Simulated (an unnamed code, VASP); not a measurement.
# SbAs in two plane-wave programs

Wanted: the spread between two codes on one cell, functional and k mesh. The cell comes out of the VASP series on this material, whose earlier steps may have relaxed, scaled or displaced it; both programs get it as it stands.

Calculated with the unnamed code; plane waves, with VASP 6.6.1 beside it; single point at LDA.

## (1) Set-up

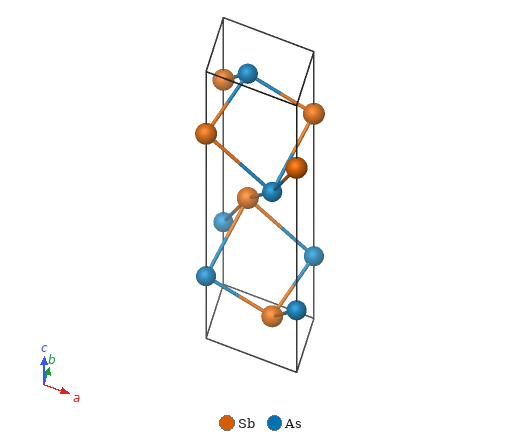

The cell as given, from a free direction (antimony orange, arsenic blue). This picture shows the conventional cell, with its axes. Some periodic images of atoms are drawn too.

## (2) VASP: single point, LDA

With cell and atoms fixed, the geometry can't cause a difference; cores, projectors, grids and the points listed under the comparison can.

Lines of VASP's logs that name or quote its potential files are left out.

INCAR reads:

```
SYSTEM = SbAs
PREC = Accurate
ENCUT = 400
EDIFF = 1E-06
NELM = 100
ISMEAR = 0
SIGMA = 0.05
LREAL = .FALSE.
ALGO = Normal
GGA = CA
NBANDS = 21
LORBIT = 11
LWAVE = .FALSE.
LCHARG = .FALSE.
KPAR = 2
LOPTICS = .TRUE.
NEDOS = 1500
CSHIFT = 0.1
```

POSCAR reads:

```
SbAs
1.0
    2.0154537534      1.1636227671      3.5101076447
   -2.0154537534      1.1636227671      3.5101076447
    0.0000000000     -2.3272455341      3.5101076447
Sb As
1 1
Direct
    0.2330207327      0.2330207327      0.2330207327
    0.7669772673      0.7669772673      0.7669772673
```

KPOINTS reads:

```
Automatic mesh
0
Gamma
9 9 9
0 0 0
```

The projector-augmented-wave data sets are Sb and As (LDA family, release 64).

Run with:

```console
$ mpirun -np 2 vasp_std
```

Numbers of over 12 decimals in the logs are rounded to 6 here.

Output:

```text
[banner, memory and clock lines left out]
running    2 mpi-ranks, on    1 nodes
 distrk:  each k-point on    1 cores,    2 groups
 distr:  one band on    1 cores,    1 groups

 POSCAR found type information on POSCAR SbAs
 POSCAR found :  2 types and       2 ions
 LDA part: xc-table for (Slater(with rela. corr.)+CA(PZ))
 , standard interpolation
 POSCAR, INCAR and KPOINTS ok, starting setup
 FFT: planning ... GRIDC
 FFT: planning ... GRID_SOFT
 FFT: planning ... GRID
 WAVECAR not read
 entering main loop
       N       E                     dE             d eps       ncg     rms          rms(c)
DAV:   1     0.244838340779E+02    0.24484E+02   -0.30141E+03  3570   0.312E+02
DAV:   2    -0.882613814937E+01   -0.33310E+02   -0.31799E+02  4431   0.730E+01
DAV:   3    -0.103136845244E+02   -0.14875E+01   -0.14792E+01  4410   0.147E+01
DAV:   4    -0.103225263749E+02   -0.88419E-02   -0.88410E-02  4131   0.138E+00
DAV:   5    -0.103225963062E+02   -0.69931E-04   -0.69931E-04  4399   0.123E-01    0.344E+00
DAV:   6    -0.102459256045E+02    0.76671E-01   -0.20631E-01  3935   0.912E-01    0.204E+00
DAV:   7    -0.102365837285E+02    0.93419E-02   -0.22905E-02  4354   0.450E-01    0.774E-01
DAV:   8    -0.102345408776E+02    0.20429E-02   -0.24674E-03  4135   0.156E-01    0.523E-02
DAV:   9    -0.102345282383E+02    0.12639E-04   -0.31211E-04  4080   0.574E-02    0.323E-02
DAV:  10    -0.102345300864E+02   -0.18481E-05   -0.13750E-05  4374   0.139E-02    0.152E-02
DAV:  11    -0.102345300326E+02    0.53801E-07   -0.58618E-06  4073   0.544E-03
   1 F= -.10234530E+02 E0= -.10234483E+02  d E =-.943265E-04
 optical routines
 imaginary and real dielectric function
 recalculating local potential from charge density
 direction            1
 direction            2
 direction            3
```

OUTCAR, selected parts (step 2):

```text
ion  position               nearest neighbor table
   1  0.233  0.233  0.233-   2 2.71   2 2.71   2 2.71   2 3.14   2 3.14   2 3.14
   2  0.767  0.767  0.767-   1 2.71   1 2.71   1 2.71   1 3.14   1 3.14   1 3.14

  LATTYP: Found a trigonal (rhomboedric) cell.
 ALAT       =     4.2115231750
 COS(alpha) =     0.5419664603

 Subroutine GETGRP returns: Found  6 space group operations
 (whereof  6 operations were pure point group operations)

The static configuration has the point symmetry C_3v.

 Found     85 irreducible k-points:

   k-points           NKPTS =     85   k-points in BZ     NKDIM =     85   number of bands    NBANDS=     21

   dimension x,y,z NGX =    28 NGY =   28 NGZ =   28
   dimension x,y,z NGXF=    56 NGYF=   56 NGZF=   56

   ENCUT  =  400.0 eV  29.40 Ry    5.42 a.u.   6.87  6.87  6.87*2*pi/ulx,y,z

   NELECT =      10.0000    total number of electrons

 k-points in reciprocal lattice and weights: Automatic mesh
   0.00000000  0.00000000  0.00000000       0.001
   0.11111111 -0.00000000  0.00000000       0.008
   0.22222222 -0.00000000  0.00000000       0.008
   0.33333333 -0.00000000  0.00000000       0.008
   0.44444444 -0.00000000  0.00000000       0.008
   0.11111111  0.11111111  0.00000000       0.008
   0.22222222  0.11111111  0.00000000       0.016
   0.33333333  0.11111111  0.00000000       0.016
   0.44444444  0.11111111  0.00000000       0.016
[...]
0.44444444  0.44444444  0.44444444       0.003
  -0.44444444  0.44444444  0.44444444       0.008

 average (electrostatic) potential at core
       1 -87.1342       2 -51.4951

 E-fermi :   6.8791

 k-point     1 :       0.0000    0.0000    0.0000
  band No.  band energies     occupation
      1      -7.1220      2.00000
      2       1.7522      2.00000
      3       4.7006      2.00000
      4       4.9470      2.00000
      5       4.9470      2.00000
      6       9.2565      0.00000
      7      10.0315      0.00000
      8      10.0315      0.00000
      9      12.6019      0.00000
     10      12.6019      0.00000
    ...

 k-point     2 :       0.1111   -0.0000    0.0000
  band No.  band energies     occupation
      1      -6.9723      2.00000
      2       1.1072      2.00000
      3       4.7298      2.00000
      4       4.9064      2.00000
      5       5.1958      2.00000
      6       9.1751      0.00000
      7       9.6300      0.00000
      8       9.6765      0.00000
      9      12.0499      0.00000
     10      12.5638      0.00000
    ...

 k-point     3 :       0.2222   -0.0000    0.0000
  band No.  band energies     occupation
      1      -6.5288      2.00000
      2      -0.2552      2.00000
      3       4.7207      2.00000
      4       4.8241      2.00000
      5       5.6361      2.00000
      6       8.5807      0.00000
      7       8.7771      0.00000
      8       8.8621      0.00000
      9      12.1633      0.00000
     10      12.8560      0.00000
    ...

  Total        0.0898891      0.0898891     -0.0812347      0.0000000     -0.0000000      0.0000000
  in kB        2.9158221      2.9158221     -2.6350913      0.0000000     -0.0000000      0.0000000
  external PRESSURE =       1.0655177 kB  Pullay stress =       0.0000000 kB

  energy-cutoff  :      400.00
  volume of cell :       49.39
      direct lattice vectors                 reciprocal lattice vectors
     2.015453753  1.163622767  3.510107645     0.248083093  0.143230840  0.094963849
    -2.015453753  1.163622767  3.510107645    -0.248083093  0.143230840  0.094963849
     0.000000000 -2.327245534  3.510107645     0.000000000 -0.286461681  0.094963849

 POSITION                                       TOTAL-FORCE (eV/Angst)
 -----------------------------------------------------------------------------------
      0.00000      0.00000      2.45378         0.000000      0.000000      0.077960
      0.00000      0.00000      8.07652         0.000000     -0.000000     -0.077960
 -----------------------------------------------------------------------------------
    total drift:                                0.000000     -0.000000      0.000120

  FREE ENERGIE OF THE ION-ELECTRON SYSTEM (eV)
  ---------------------------------------------------
  free  energy   TOTEN  =       -10.2345300326 eV

  energy  without entropy=      -10.2344357061  energy(sigma->0) =      -10.23448287

 plasma frequency squared (from intraband transitions) (eV^2)
  --------------------------------------------------------------------------------------
       1.454       0.000       0.000
       0.000       1.454       0.000
      -0.000       0.000       1.980

 total charge
# of ion       s       p       d       tot
------------------------------------------
    1        1.235   1.123   0.051   2.410
    2        1.300   1.401   0.039   2.740
--------------------------------------------------
tot          2.536   2.524   0.090   5.150

[... 3 further parts left out ...]
```

## (3) the unnamed code: single point, LDA

The unnamed code runs on its default PAW (the set named soft_2) files.

The same cell, functional (in two slightly different forms), mesh and smearing now go to the unnamed code, which takes its cutoff from its data sets.

input.yaml reads:

```yaml
crystal:
  lattice:
    - [2.0154537534, 1.1636227671, 3.5101076447]
    - [-2.0154537534, 1.1636227671, 3.5101076447]
    - [0.0, -2.3272455341, 3.5101076447]
  atoms:
    - { symbol: Sb, position: [0.2330207327, 0.2330207327, 0.2330207327] }
    - { symbol: As, position: [0.7669772673, 0.7669772673, 0.7669772673] }
hamiltonian:
  xc: lda
  pseudopotentials: { kind: paw }
kpoints:
  mp_grid: { grid: [9, 9, 9] }
scf:
  occupations: { method: gaussian, width: 0.05 }
  n_extra_bands: 4
output:
  forces: true
  stress: true
  eigenvalues: true
  write_density: true
  write_potential: true
  elf: true
  volumetric_format: npy
```

Run with:

```console
$ dft run input.yaml --threads 2 --pin off --max-ram 4608MiB --backend cpu --events-out ev --progress --plain --runs-dir out
```

Output:

```text
scf.n_extra_bands = 4 over 15 filled bands (N_el = 30.0): the run solves 19 bands
Engine: dft, aarch64-unknown-linux-gnu
Pseudopotentials: kind: paw
Pseudopotential: Sb, paw, valence charge 15, recommended cutoff 420 eV (normal), Sb.paw
Pseudopotential: As, paw, valence charge 15, recommended cutoff 420 eV (normal), As.paw
Functional definition: SPW92
  exchange = slater_x
  correlation = pw_c
Crystal: 2 atoms, lattice volume = 49.392 Å³
Basis set: ecut = 420 eV, 965 PW (Γ)
Bands: 19, of which v1, the nominal top of the filled ones, is band 15 counted from 1 (14 counted from 0)
Symmetry: 6 space group operations
Space group: R3m (ITA 160), of the structure as read, at distance tolerance 3.7e-5 Å
k-points: 85 of 729 (time reversal used)
Non-local potential: Sb, projectors of the file, l = 0: 2, l = 1: 2, l = 2: 2, l = 3: 2
Non-local potential: As, projectors of the file, l = 0: 2, l = 1: 2, l = 2: 3, l = 3: 1
PAW form: soft (Blöchl's): semilocal exchange-correlation on the pseudo side does not see the compensation charge
PAW frozen core: Sb, regenerated for the run's functional, and the local potential with it (the file was generated under x = pbe(κ = 0.804, μ = 0.219515), c = pbe(β = 0.066725))
PAW frozen core: As, regenerated for the run's functional, and the local potential with it (the file was generated under x = pbe(κ = 0.804, μ = 0.219515), c = pbe(β = 0.066725))
PAW one-centre angular grid: Sb, 590 points (default); XC on 64 Gauss nodes
PAW one-centre angular grid: As, 590 points (default); XC on 64 Gauss nodes
Initial density: superposition of atomic densities (neutral atoms: chi_scale 0, normalization atom), corrected by the library's trained network
Initial wavefunctions: pseudopotential atomic-orbital guess
Functional: x = slater, c = lda
SCF iter   1: F=—  HF=-11109.523227 eV  |F-HF|=—  |Δ(HF+E_count)|=         —  Δρ=5.93e-3  dr2=1.08e-2  ethr=1.77e-3  ⟨swp⟩=5.9  Hψ=8128  notcnv=0
preconditioner: auto → none  [insulator: Δε(μ)=0.115 eV  Ē_g=9.531 eV  σ=0.050 eV  W_gap=0.90  n_scr=14 (ndim 8)  ℏωp=16.7 eV  f_vac=0.002  D(μ)=0.10/eV (n_scr^D=0)  ε∞_Penn≈4.1]
SCF iter   2: F=—  HF=-11109.518504 eV  |F-HF|=—  |Δ(HF+E_count)|=   4.72e-3  Δρ=2.90e-3  dr2=2.82e-3  ethr=3.60e-5  ⟨swp⟩=1.7  Hψ=2440  notcnv=0
SCF iter   3: F=—  HF=-11109.517674 eV  |F-HF|=—  |Δ(HF+E_count)|=   8.30e-4  Δρ=6.17e-4  dr2=2.59e-4  ethr=9.41e-6  ⟨swp⟩=2.0  Hψ=2293  notcnv=0
SCF iter   4: F=—  HF=-11109.517581 eV  |F-HF|=—  |Δ(HF+E_count)|=   9.36e-5  Δρ=1.92e-4  dr2=1.92e-5  ethr=8.63e-7  ⟨swp⟩=2.0  Hψ=2465  notcnv=0
SCF iter   5: F=—  HF=-11109.517578 eV  |F-HF|=—  |Δ(HF+E_count)|=   2.79e-6  Δρ=8.25e-5  dr2=2.05e-6  ethr=6.39e-8  ⟨swp⟩=2.0  Hψ=2460  notcnv=0
SCF iter   6: F=-11109.517577 eV  HF=-11109.517577 eV  |F-HF|=4.44e-8  |Δ(HF+E_count)|=   1.23e-6  Δρ=1.74e-5  dr2=8.04e-8  ethr=3.33e-10  ⟨swp⟩=8.0  Hψ=11836  notcnv=0
SCF 1 converged in 6 iterations: F = -11109.517577 eV  dr2 = 8.04e-8
  greatest PAW one-centre occupation: 0.999 electrons in one spin orbital (limit 2), on the As atom at site 1 (counted from 0), in its partial waves of l = 2
SCF converged after 6 iterations
Free energy (F): -11109.517577 eV
Harris-Foulkes:  -11109.517577 eV  (|F-HF|=4.44e-8)
Internal energy: -11109.517476 eV  (E = F + TS)
E sigma→0 (E₀):  -11109.517526 eV
Entropy (-TS):   -0.000101 eV (-0.050 meV/atom)
Fermi energy:    10.645101 eV
--- Per-component energies (eV) ---
  E_band       = -393.397861
  E_kinetic    = 312.373349
  E_local      = -3219.404128  (includes V_loc(G=0)·N_el)
  E_nonlocal   = -299.257518
  E_hartree    = 1628.785681
  E_xc         = -217.601787
  E_vxc        = -177.833412  (∫ρ·V_xc dr)
  E_paw        = -6179.388811  (= ΣΔE_a)
  E_vpaw       = -266.858895  (= ΣTr[D̂ρ^β])
  E_aug_tail   = 0.000007  (compensation charges beyond the density's cutoff)
  E_ewald      = -3137.658324
  E_core_change = 2.634054  (= ΣΔE_core)
  E_smearing   = -0.000101  (= −TS)
  E_closure    = -0.000000  (closes the sum)
  Σ components = -11109.517577   (vs F -11109.517577, Δ=0.00e0)
--- Forces (eV/Å), atoms counted from 1 ---
  atom   1  Sb     0.00000000     0.00000000     0.01493997
  atom   2  As     0.00000000    -0.00000000    -0.01492847
  max |Σ_I F_I| component: 1.15e-5 eV/Å
--- Stress (GPa, compression-positive) ---
       -0.076233       0.000000       0.000000
        0.000000      -0.076233      -0.000000
       -0.000000      -0.000000      -0.508659
  P = ⅓ Tr σ = -0.2204 GPa (-2.204 kbar)
--- Band table (eV; the first three rows and the last of 85) ---
  k-point 0: bands = [... 11 lower, 5.4518, 8.4812, 8.7338, 8.7338, 13.0634, 13.8176, 13.8176, 16.4912]
  k-point 1: bands = [... 11 lower, 4.8227, 8.5120, 8.6940, 8.9680, 12.9735, 13.4075, 13.4583, 15.9137]
  k-point 2: bands = [... 11 lower, 3.4797, 8.5032, 8.6137, 9.3969, 12.3599, 12.5528, 12.6399, 16.0148]
  k-point 84: bands = [... 11 lower, 1.0612, 7.5890, 8.7441, 9.9546, 11.5548, 11.5651, 13.4579, 17.8898]
```

Run time: 9.2 s. Hardware: 2 threads of Arm Neoverse N1, shared host; peak memory 0.39 GiB.

Reading the cycles: dr2 is the Hartree energy of the density residual (eV), the measure of convergence; HF is the Harris–Foulkes estimate of the energy, which meets the free energy F at convergence.

The run ends at a pressure of -0.22 GPa, with forces up to 0.015 eV/Å.

## (4) Comparison

Known differences besides the PAW data sets themselves: the two LDA forms differ slightly; the data sets hold 30 valence electrons in the unnamed code (default PAW (the set named soft_2) files) and 10 in VASP; the cutoff is 420 eV in the unnamed code and 400 eV in VASP; the unnamed code makes its cores anew for this functional, VASP keeps those of its LDA data sets. Total energies have different zeros and are not compared.

Compared:

```csv
quantity,unnamed code,VASP,difference
pressure (GPa),-0.22,0.11,-0.33
gap on the k mesh (eV),0.125,0.129,-0.003
```

Forces (eV/Å; atoms numbered as in POSCAR):

| atom | unnamed code x, y, z | VASP x, y, z |
| --- | --- | --- |
| Sb1 | 0.000, 0.000, 0.015 | 0.000, 0.000, 0.078 |
| As2 | 0.000, 0.000, -0.015 | 0.000, 0.000, -0.078 |

The forces differ by 36 meV/Å r.m.s., which is 80.8 % of the r.m.s. force of 0.05 eV/Å (both taken over all components).

## (5) Looking for the cause

The difference is large enough to ask for its cause, so further runs change the set-up of one program at a time, as the table lists.

```csv
run,r.m.s. force difference (meV/Å)
as above,36
"cores kept as stored, as VASP does, whose cores stay as stored",36
The unnamed code's larger PAW set (cutoff 580 eV),36
norm-conserving potentials (cutoff 1143 eV),29
```

Wall times of the further runs, in the table's order: the unnamed code 6.4 s, the unnamed code 17 s and the unnamed code 29 s, on 2 threads of Arm Neoverse N1, shared host.

## (6) the unnamed code: single point, LDA

With cell and atoms fixed, the geometry can't cause a difference; cores, projectors, grids and the points listed under the comparison can. The cell compared in this pair holds 51.37 Å³, against 49.39 Å³ for the pair before.

The cell is a member of a volume series, scaled by 1.04 from a relaxed one, so a pressure remains.

input.yaml, the sections that differ from step 3:

```yaml
crystal:
  lattice:
    - [2.0419759232, 1.178935349, 3.5562985686]
    - [-2.0419759232, 1.178935349, 3.5562985686]
    - [0.0, -2.3578706979, 3.5562985686]
  atoms:
    - { symbol: Sb, position: [0.2330207327, 0.2330207327, 0.2330207327] }
    - { symbol: As, position: [0.7669772673, 0.7669772673, 0.7669772673] }
kpoints:
  mp_grid: { grid: [6, 6, 6] }
output:
  forces: true
  stress: true
  eigenvalues: true
# hamiltonian, scf: as in step 3
```

Output:

```text
[...]
Crystal: 2 atoms, lattice volume = 51.368 Å³
Basis set: ecut = 420 eV, 983 PW (Γ)
Bands: 19, of which v1, the nominal top of the filled ones, is band 15 counted from 1 (14 counted from 0)
Symmetry: 6 space group operations
[...]
k-points: 32 of 216 (time reversal used)
[...]
--- Band table (eV; the first three rows and the last of 32) ---
  k-point 0: bands = [... 11 lower, 4.6111, 7.9562, 8.1891, 8.1891, 12.4050, 13.1016, 13.1016, 15.8844]
  k-point 1: bands = [... 11 lower, 3.4966, 7.9804, 8.1167, 8.5638, 12.0542, 12.3104, 12.3898, 15.2358]
  k-point 2: bands = [... 11 lower, 1.4547, 8.0227, 8.0299, 9.0963, 10.8122, 11.0684, 11.2400, 16.3642]
  k-point 31: bands = [... 11 lower, 0.5073, 8.6310, 8.6310, 9.3642, 10.3925, 10.3925, 11.2759, 17.6993]
[key lines of the parts left out:]
SCF converged after 6 iterations
Free energy (F): -11109.521128 eV
Fermi energy:    10.002917 eV
P = ⅓ Tr σ = -2.9242 GPa (-29.242 kbar)
```

It took 2.7 s on 2 threads; peak memory 0.33 GiB; 4.9 s of CPU time.

The run ends at a pressure of -2.92 GPa, with forces up to 0.25 eV/Å.

## (7) VASP: single point, LDA

The same cell, functional (in two slightly different forms), mesh and smearing now go to VASP, with its own data sets and cutoff.

INCAR: that of step 2 with these lines changed.

```diff
@@ -10,3 +10,3 @@
 GGA = CA
-NBANDS = 21
+NBANDS = 11
 LORBIT = 11
@@ -15,4 +15,2 @@
 KPAR = 2
-LOPTICS = .TRUE.
-NEDOS = 1500
-CSHIFT = 0.1
+ISIF = 2
```

POSCAR reads:

```
SbAs
1.0
    2.0419759232      1.1789353490      3.5562985686
   -2.0419759232      1.1789353490      3.5562985686
    0.0000000000     -2.3578706979      3.5562985686
Sb As
1 1
Direct
    0.2330207327      0.2330207327      0.2330207327
    0.7669772673      0.7669772673      0.7669772673
```

KPOINTS reads:

```
Automatic mesh
0
Gamma
6 6 6
0 0 0
```

Run with:

```console
$ mpirun -np 2 vasp_std
```

Output:

```text
[... set-up lines as in an earlier step ...]
 entering main loop
       N       E                     dE             d eps       ncg     rms          rms(c)
DAV:   1     0.277964822886E+02    0.27796E+02   -0.33232E+03   704   0.596E+02
DAV:   2    -0.874385228414E+01   -0.36540E+02   -0.35709E+02  1037   0.103E+02
DAV:   3    -0.103148435356E+02   -0.15710E+01   -0.15662E+01   854   0.250E+01
DAV:   4    -0.103258275687E+02   -0.10984E-01   -0.10983E-01   797   0.254E+00
[...]
DAV:  10    -0.102422352179E+02   -0.13077E-05   -0.25660E-05   809   0.327E-02    0.252E-02
DAV:  11    -0.102422350715E+02    0.14642E-06   -0.15485E-05   770   0.148E-02    0.370E-03
DAV:  12    -0.102422349863E+02    0.85154E-07   -0.13234E-06   412   0.678E-03
   1 F= -.10242235E+02 E0= -.10241841E+02  d E =-.787519E-03
```

Hardware: 2 MPI ranks of Intel Xeon Platinum 8488C (Sapphire Rapids), shared host.

From OUTCAR (step 7):

```text
  Total       -0.9071154     -0.9071154     -0.7709509     -0.0000000     -0.0000000      0.0000000
  in kB      -28.2932630    -28.2932630    -24.0462444     -0.0000000     -0.0000000      0.0000000
  external PRESSURE =     -26.8775901 kB  Pullay stress =       0.0000000 kB

 POSITION                                       TOTAL-FORCE (eV/Angst)
 -----------------------------------------------------------------------------------
      0.00000      0.00000      2.48607         0.000000     -0.000000     -0.193111
      0.00000      0.00000      8.18280         0.000000      0.000000      0.193111
 -----------------------------------------------------------------------------------
    total drift:                                0.000000     -0.000000     -0.000099

  FREE ENERGIE OF THE ION-ELECTRON SYSTEM (eV)
  ---------------------------------------------------
  free  energy   TOTEN  =       -10.2422349863 eV

  energy  without entropy=      -10.2414474677  energy(sigma->0) =      -10.24184123

[... 3 further parts left out ...]
[key lines of the parts left out:]
E-fermi :   6.3804
```

The run ends at a pressure of -2.69 GPa, with forces up to 0.19 eV/Å.

## (8) Comparison

Compared:

| quantity | unnamed code | VASP | difference |
| --- | --- | --- | --- |
| pressure (GPa) | -2.92 | -2.69 | -0.24 |

Forces (eV/Å; atoms numbered as in POSCAR):

```csv
atom,"unnamed code x, y, z","VASP x, y, z"
Sb1,"0.000, 0.000, -0.246","0.000, 0.000, -0.193"
As2,"0.000, 0.000, 0.246","0.000, 0.000, 0.193"
```

The forces differ by 31 meV/Å r.m.s., which is 27.5 % of the r.m.s. force of 0.11 eV/Å (both taken over all components).

## (9) Further runs

The difference is large enough to ask for its cause, so further runs change the set-up of one program at a time, as the table lists.

```
                                                           run  r.m.s. force difference (meV/Å)
                                                      as above                               31
cores kept as stored, as VASP does, whose cores stay as stored                               30
                      unnamed's larger PAW set (cutoff 580 eV)                               30
                   norm-conserving potentials (cutoff 1143 eV)                               24
```

Wall times of the further runs, in the table's order: the unnamed code 2.6 s, the unnamed code 5.4 s and the unnamed code 7.4 s, on 2 threads of Arm Neoverse N1, shared host.

[end of part 1 of 2]

[Lines on the potential files, build, host, timing and source positions are cut from VASP's logs without a mark.]

[Logs are printed without paths, hosts, clocks, repeated set-up lines and the standing remarks that a program may print on its own settings, such as how far it seeks lower states.]

[Hosts, paths, dates, database ids (printed as entryN), source tags and the programs' standing remarks are cut or masked in the printed files.]
